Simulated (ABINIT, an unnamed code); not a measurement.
## CsCaH3: heat capacity C_V against temperature, fitted and tested on a withheld row

System: CsCaH3, 1 Cs, 1 Ca and 3 H in the cell, space group Pm-3m. Cell as run: a = 4.467, b = 4.467, c = 4.467 Å, angles 90.0, 90.0, 90.0°, 5 atoms. From the study “CsCaH3 (Pm-3m): the gap against temperature”.

Method: DFT LDA, scalar-relativistic, plane waves, PseudoDojo norm-conserving pseudopotentials (ABINIT 10.8.3). Settings shared by all rows: cutoff 31 Ha, 4×4×4 k-mesh, nonlocal form spherical harmonics, fixed occupations, 2×2×2 q-mesh, DOS mesh 10×10×10. Electron-phonon coupling alone, on the mass shell and without the expansion of the lattice, changes the 2.67 eV Kohn-Sham gap of CsCaH3 (Pm-3m) by -191 meV at 0 K and by -216 meV at 300 K, in the last sum; the other sums gave -67, -127 and -182 meV at 0 K, so the value is not converged. These are harmonic frequencies at zero temperature: anharmonic shifts and linewidths and thermal expansion are left out. Spin-orbit coupling is left out, which can matter for the heavy elements here. The q mesh stands for a supercell only 8.9 Å across, so branches between the solved wavevectors are rough.

Harmonic thermodynamic functions per atom, summed over the density of states scaled to three modes an atom; melting is ignored.

The table, with one value held back:

| temperature (K) | heat capacity C_V (J/mol-atom/K) |
| --- | --- |
| 0 | 0.00 |
| 50 | 5.07 |
| 100 | 8.36 |
| 200 | 13.05 |
| 300 | 16.40 |
| 400 | 18.69 |
| 500 | 20.27 |
| 600 | 21.37 |
| 700 | 22.15 |
| 800 | ? |
| 900 | 23.12 |
| 1000 | 23.43 |

What heat capacity C_V should the row at temperature = 800 K hold? Fit a suitable law to the other rows.

**Law.** At high temperature the harmonic heat capacity approaches 3R as C_V = 3R (1 − Θ²/20T²), a straight line in 1/T², with Θ the second-moment Debye temperature. Only rows above 0.85 × 3R are used. In symbols, C_V = c0 + c1 (10⁴/T²), with heat capacity C_V in J/mol-atom/K.

**Fit.** Least squares on 4 rows: the means are 0.017633 for 10⁴/T² and 22.5175 for the value; the sums about the means are Sxx = 1.9684e-4 and Sxy = -0.0228117. So c1 = Sxy/Sxx = -115.892 and c0 = 22.5175 − c1 × 0.017633 = 24.561.

| temperature (K) | 10⁴/T² | computed | fit | computed − fit |
| --- | --- | --- | --- | --- |
| 600 | 0.027778 | 21.37 | 21.342 | 0.028 |
| 700 | 0.020408 | 22.15 | 22.196 | -0.046 |
| 900 | 0.012346 | 23.12 | 23.130 | -0.010 |
| 1000 | 0.01 | 23.43 | 23.402 | 0.028 |

The intercept, 24.56, stands against 3R = 24.94 J/(mol K). From the slope, Θ = √(−20 × 10⁴ c1 / c0) = 971 K. The 1/T⁴ term that the line leaves out flattens the slope, so this Θ is somewhat low.

**Prediction.** At temperature = 800 K, 10⁴/T² = 0.015625, so the law predicts 22.750 J/mol-atom/K. The computed value is 22.71 J/mol-atom/K, 0.040 below the prediction (0.2 % of it). The row lies between fitted rows, so this is an interpolation. The miss is 1.3 times the rms residual of the fit, 0.031.

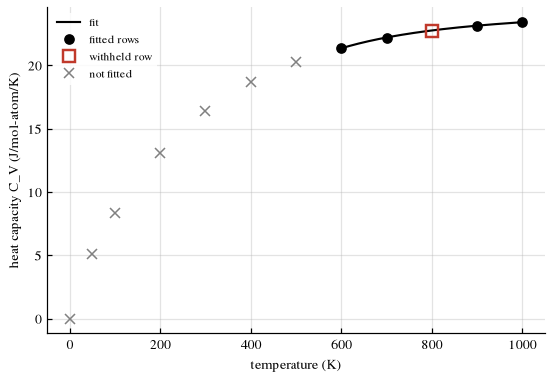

The rows, the fitted law and the withheld row.

Wall times in the study that this comes from, which may hold more runs than are used here (ABINIT, LDA, CsCaH3, 5 atoms, k-mesh 4×4×4, cutoff 31 Ha), on shared hosts:

| run | q-mesh | hardware | wall time |
| --- | --- | --- | --- |
| single point | – | 4 MPI ranks of Arm Neoverse N1 | 18 s |
| phonons by linear response | 2×2×2 | 4 MPI ranks of Arm Neoverse N1 | 15 min |
| phonon density of states | 2×2×2 | 1 thread of Arm Neoverse N1 | 4.2 s |

Each time is that of one step. Some steps read the files of earlier runs, which need not all be listed here.

[Hosts, paths, dates, database ids (printed as entryN), source tags and the programs' standing remarks are cut or masked in the printed files.]
